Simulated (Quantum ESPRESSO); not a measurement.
# Neighbours in Cr₂CuO₄, shell by shell

Cr₂CuO₄ (space group Fd3̄m, No. 227), a = 8.232 Å. Cell and atoms were relaxed with LDA+U in Quantum ESPRESSO.

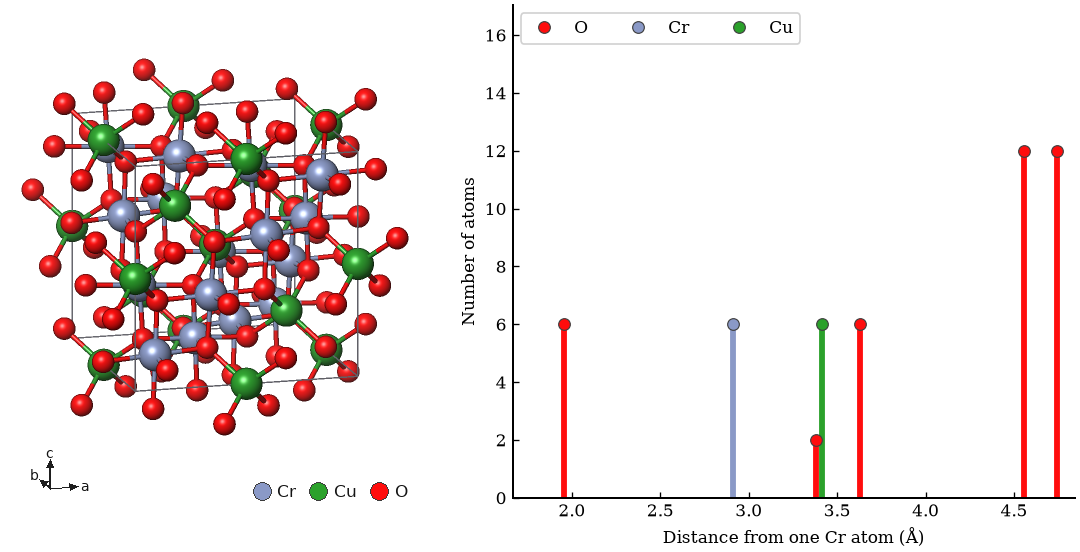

Counting outward from one Cr, the atoms come in shells: 6 O at 1.96 Å, 6 Cr at 2.91 Å, 2 O at 3.38 Å and 6 Cu at 3.41 Å. A pair distribution function has its peaks at these distances, each broadened by the atoms' motion. The nearest other Cr atoms lie 2.91 Å away, 1.49 times as far as the first shell.

| distance (Å) | element | atoms |
| --- | --- | --- |
| 1.958 | O | 6 |
| 2.910 | Cr | 6 |
| 3.381 | O | 2 |
| 3.413 | Cu | 6 |
| 3.630 | O | 6 |
| 4.558 | O | 12 |
| 4.745 | O | 12 |

Whether Cr₂CuO₄ takes this structure at room conditions isn't tested here.

Cost of the run (Quantum ESPRESSO's pw.x, cell relaxation, LDA+U, spin-polarised, Cr2CuO4, 14 atoms, k-mesh 6×6×6, cutoff 612.3 eV): 19 min of wall time on 4 MPI ranks of Arm Neoverse V1, shared host.

[This study's Quantum ESPRESSO runs used version 7.5.]
